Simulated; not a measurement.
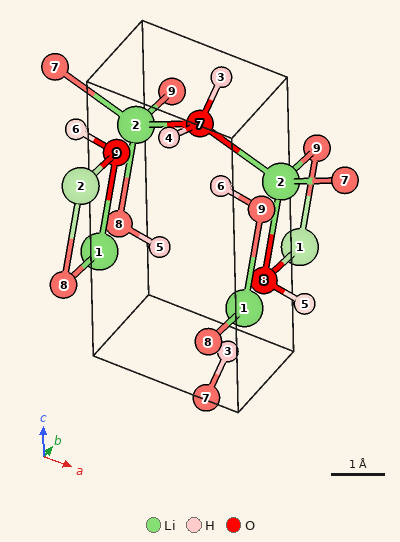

The input geometry (ball-and-stick view of the cell of the calculation, seen slightly off an axis; neighbours outside the cell are drawn fainter; atoms are numbered from 1 in the order of the input).

## Single-point calculation of Li2H4O3

- system: Li2H4O3 (9 atoms in the cell)
- method: DFT PBE+D3(BJ), scalar-relativistic, plane waves, PAW, no spin polarisation

The structure derives from a Materials Project entry. It belongs to a series of runs on one base structure; here: 1 of 2 H2O taken out, nothing relaxed. Figures and captions count atoms from 1; the log counts them from 0 in places.

### Output
```
Engine: dft, x86_64-unknown-linux-gnu
Pseudopotentials: kind: paw
Pseudopotential: Li, paw, valence charge 3, recommended cutoff 420 eV (normal), Li.paw
Pseudopotential: H, paw, valence charge 1, recommended cutoff 420 eV (normal), H.paw
Pseudopotential: O, paw, valence charge 6, recommended cutoff 420 eV (normal), O.paw
Functional definition: PBE
  parameter kappa = 0.804
  parameter beta = 0.06672455060314922
  exchange = pbe_x(kappa = kappa, mu = beta*pi^2/3)
  correlation = pbe_c(beta = beta)
Crystal: 9 atoms, lattice volume = 89.808 Å³
Basis set: ecut = 420 eV, 1753 PW (Γ), exchange–correlation on 48×80×80 points (8 copies of the dense FFT grid, shifted against one another)
Bands: 23, of which v1, the nominal top of the filled ones, is band 14 counted from 1 (13 counted from 0)
Symmetry: 1 space group operations
Space group: P1 (ITA 1), of the structure as read, at distance tolerance 4.5e-5 Å
k-points: 52 of 96 (time reversal used)
Non-local potential: Li, projectors of the file, l = 0: 3, l = 1: 2, l = 2: 1
Non-local potential: H, projectors of the file, l = 0: 2, l = 1: 1
Non-local potential: O, projectors of the file, l = 0: 2, l = 1: 2, l = 2: 1
PAW form: soft (Blöchl's): semilocal exchange-correlation on the pseudo side does not see the compensation charge
PAW one-centre angular grid: Li, 110 points (default); XC on 64 Gauss nodes
PAW one-centre angular grid: H, 110 points (default); XC on 64 Gauss nodes
PAW one-centre angular grid: O, 110 points (default); XC on 64 Gauss nodes
Initial density: superposition of atomic densities (neutral atoms: chi_scale 0, normalization atom), corrected by the library's trained network
Initial wavefunctions: pseudopotential atomic-orbital guess
Functional: x = pbe(κ = 0.804, μ = 0.2195149727645171), c = pbe(β = 0.06672455060314922)
SCF iter   1: F=—  HF=-2179.836751 eV  |F-HF|=—  |Δ(HF+E_count)|=         —  Δρ=2.94e-3  dr2=1.30e-2  ethr=1.77e-3  ⟨swp⟩=6.3  Hψ=6168  notcnv=0
preconditioner: auto → none  [insulator: Δε(μ)=3.477 eV  Ē_g=16.117 eV  σ=0.020 eV  W_gap=1.00  n_scr=14 (ndim 8)  ℏωp=19.2 eV  f_vac=0.198  D(μ)=0.00/eV (n_scr^D=0)  ε∞_Penn≈2.4]
SCF iter   2: F=—  HF=-2179.832717 eV  |F-HF|=—  |Δ(HF+E_count)|=   4.03e-3  Δρ=2.03e-3  dr2=2.62e-3  ethr=4.64e-5  ⟨swp⟩=2.6  Hψ=2427  notcnv=0  defer=175
SCF iter   3: F=—  HF=-2179.832160 eV  |F-HF|=—  |Δ(HF+E_count)|=   5.57e-4  Δρ=6.95e-4  dr2=6.08e-4  ethr=9.35e-6  ⟨swp⟩=2.1  Hψ=1885  notcnv=0  defer=175
SCF iter   4: F=—  HF=-2179.832064 eV  |F-HF|=—  |Δ(HF+E_count)|=   9.55e-5  Δρ=3.32e-4  dr2=8.50e-5  ethr=2.17e-6  ⟨swp⟩=2.1  Hψ=1752  notcnv=0  defer=175
SCF iter   5: F=—  HF=-2179.831904 eV  |F-HF|=—  |Δ(HF+E_count)|=   1.60e-4  Δρ=8.51e-5  dr2=3.99e-6  ethr=3.04e-7  ⟨swp⟩=2.0  Hψ=1685  notcnv=0  defer=175
SCF iter   6: F=—  HF=-2179.831913 eV  |F-HF|=—  |Δ(HF+E_count)|=   9.11e-6  Δρ=2.57e-5  dr2=3.57e-7  ethr=1.42e-8  ⟨swp⟩=2.0  Hψ=1606  notcnv=0  defer=175
SCF iter   7: F=-2179.831914 eV  HF=-2179.831914 eV  |F-HF|=2.26e-8  |Δ(HF+E_count)|=   8.33e-7  Δρ=5.20e-6  dr2=1.41e-8  ethr=3.57e-10  ⟨swp⟩=13.7  Hψ=8692  notcnv=0
SCF 1 converged in 7 iterations: F = -2179.831914 eV  dr2 = 1.41e-8
  greatest PAW one-centre occupation: 1.000 electrons in one spin orbital (limit 2), on the Li atom at site 1 (counted from 0), in its partial waves of l = 0
SCF converged after 7 iterations
Free energy (F): -2179.831914 eV
Harris-Foulkes:  -2179.831914 eV  (|F-HF|=2.26e-8)
Internal energy: -2179.831914 eV  (E = F + TS)
E sigma→0 (E₀):  -2179.831914 eV
Fermi energy:    1.005010 eV
--- Per-component energies (eV) ---
  E_band       = -340.071666
  E_kinetic    = 626.777180
  E_local      = -2006.704441  (includes V_loc(G=0)·N_el)
  E_nonlocal   = 84.717201
  E_hartree    = 724.282912
  E_xc         = -279.207247
  E_vxc        = -356.924970  (∫ρ·V_xc dr)
  E_paw        = -519.565726  (= ΣΔE_a)
  E_vpaw       = -136.503342  (= ΣTr[D̂ρ^β])
  E_aug_tail   = 0.002751  (compensation charges beyond the density's cutoff)
  E_ewald      = -809.465746
  E_disp       = -0.668797  (pairwise vdW)
  E_smearing   = -0.000000  (= −TS)
  E_closure    = 0.000000  (closes the sum)
  Σ components = -2179.831914   (vs F -2179.831914, Δ=0.00e0)
--- Forces (eV/Å), atoms counted from 1 ---
  atom   1  Li    -0.00158261    -0.45959063     0.38988285
  atom   2  Li     0.00009740    -0.03393978     0.02946637
  atom   3  H      0.01602047    -0.23391387     0.05589249
  atom   4  H     -0.01762306    -0.09861773     0.21910492
  atom   5  H      0.05431405    -0.27323160    -0.05722343
  atom   6  H     -0.05420154     0.00986784     0.28147880
  atom   7  O     -0.00083301     0.09374466    -0.07604404
  atom   8  O      0.03465323     0.81144321    -0.04809658
  atom   9  O     -0.03084524     0.18412774    -0.79435237
  max |Σ_I F_I| component: 1.10e-4 eV/Å
--- Stress (GPa, compression-positive) ---
        0.006958      -0.184756      -0.200140
       -0.184755      -3.140068       0.934725
       -0.200134       0.934730      -2.819958
  P = ⅓ Tr σ = -1.9844 GPa (-19.844 kbar)
--- Band table (eV; the first three rows and the last of 52) ---
  k-point 0: bands = ["-45.1040", "-42.5146", "-19.2505", "-17.6359", "-17.5636", "-7.1620", "-4.7197", "-3.9070", "-3.7369", "-1.6956", "-1.5835", "-1.4451", "-1.1030", "-0.7658", "2.7189", "7.1021", "7.1665", "8.1151", "8.9490", "9.4044", "11.5770", "11.8389", "12.1430"]
  k-point 1: bands = ["-45.1040", "-42.5146", "-19.2386", "-17.6952", "-17.5246", "-7.1195", "-4.6152", "-3.8960", "-3.7368", "-1.7583", "-1.6305", "-1.4889", "-1.2219", "-0.8515", "3.1565", "6.0601", "7.1526", "8.2747", "9.3639", "10.1639", "11.3546", "11.9411", "12.3924"]
  k-point 2: bands = ["-45.1040", "-42.5146", "-19.2263", "-17.7364", "-17.5039", "-7.0769", "-4.4966", "-3.8813", "-3.7335", "-1.8677", "-1.7126", "-1.5156", "-1.3569", "-0.8545", "3.8269", "5.0715", "7.1441", "8.3736", "9.5979", "10.7151", "11.4310", "12.2176", "12.4609"]
  k-point 51: bands = ["-45.1001", "-42.5077", "-19.0852", "-17.4070", "-17.2343", "-7.0969", "-5.9571", "-5.5141", "-4.1612", "-2.6304", "-1.4451", "-1.1821", "-0.9965", "-0.7089", "4.7752", "7.1345", "7.7396", "8.7264", "9.5423", "10.4662", "10.9414", "11.7088", "12.0709"]
```

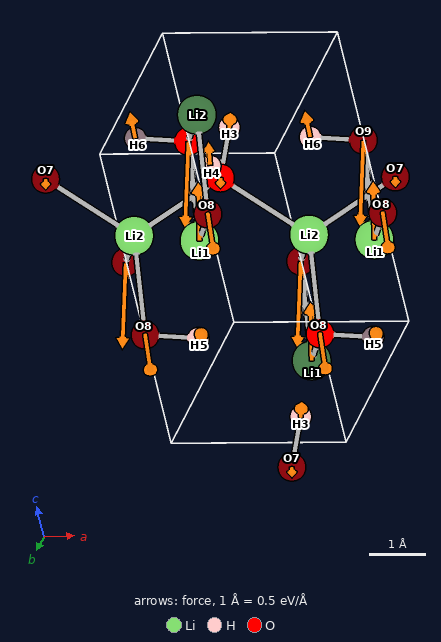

Forces on the atoms as orange arrows (ball-and-stick view of the cell of the calculation, seen at an oblique angle; neighbours outside the cell are drawn fainter; atoms are numbered from 1 in the order of the input); the smallest are left out. The largest act on O9 (0.82 eV/Å); O8 (0.81 eV/Å); Li1 (0.60 eV/Å); H6 (0.29 eV/Å), among others. The geometry is not a stationary point of this energy.

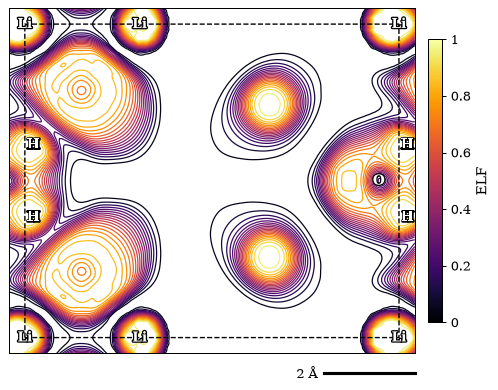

Electron localisation function on the (101̄) plane of the conventional cell. The strong features right at Li lie inside the PAW spheres (semicore, d or f shells) and say nothing about bonding. The fields are those of the smooth PAW valence density.

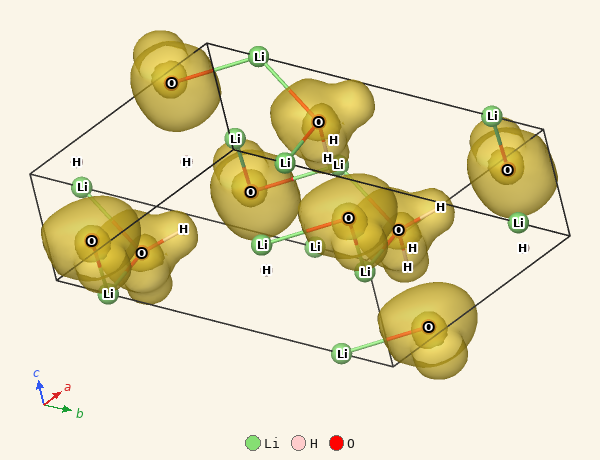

Isosurface of the electron localisation function at 0.7 (yellow), seen at an oblique angle. Only the valence region is drawn (cores and ρ < 0.01 e/Å³ removed). Sticks mark near contacts. The outline is the cell set on symmetry axes. Along the contacts the grid gives the following. O–H (0.97 Å): the ELF climbs to about 1 towards the hydrogen (a covalent bond by its length). Li–O (1.95 Å): the ELF is about 0.65 at the midpoint.

This output came from the following input.

### Input file
```yaml
crystal:
  lattice:
    - [3.1576960597, -0.0020917227, 0.0061705317]
    - [-1.2755887639, 5.376165267, -0.0251463593]
    - [-1.2999095693, -0.9372183551, 5.2924196553]
  atoms:
    - { symbol: Li, position: [-0.0003549607, 0.1533097341, 0.3463346391] }
    - { symbol: Li, position: [1.0003549607, 0.8466902659, 0.6536653609] }
    - { symbol: H, position: [0.6425177828, 0.744984833, 0.9829320572] }
    - { symbol: H, position: [0.3586298178, 0.5175329117, 0.7550965798] }
    - { symbol: H, position: [0.1781332623, 0.7626593977, 0.2636217155] }
    - { symbol: H, position: [0.8218667377, 0.2373406023, 0.7363782845] }
    - { symbol: O, position: [0.5008974664, 0.7074599384, 0.792952502] }
    - { symbol: O, position: [0.8899288535, 0.7838117273, 0.2842704426] }
    - { symbol: O, position: [0.1100711465, 0.2161882727, 0.7157295574] }
basis:
  ecutwfc: 420
kpoints:
  mp_grid: { grid: [6, 4, 4] }
hamiltonian:
  xc: pbe
  dispersion: d3bj
scf:
  occupations: { method: gaussian, width: 0.02 }
output:
  forces: true
  stress: true
  eigenvalues: true
  write_density: true
  write_potential: true
  elf: true
  volumetric_format: npy
```

Command:
```bash
dft run input.yaml --threads 2 --pin off --max-ram 5120MiB --backend cpu --events-out ev --progress --plain --runs-dir out
```

### Key numbers

```tsv
quantity	value
outcome	converged
space group (tolerance 0.01 Å)	C2 (5)
electrons treated	28
free energy	−2179.8319 eV
Fermi energy	1.005 eV
gap on the k-point mesh	3.43 eV
pressure	−1.98 GPa
largest force (length of the vector)	0.816 eV/Å
hardware	2 threads of Intel Xeon (Sapphire Rapids), 16 GiB of memory available, shared host
wall time	3.8 s (CPU time 7.4 s)
peak memory	0.44 GiB
```
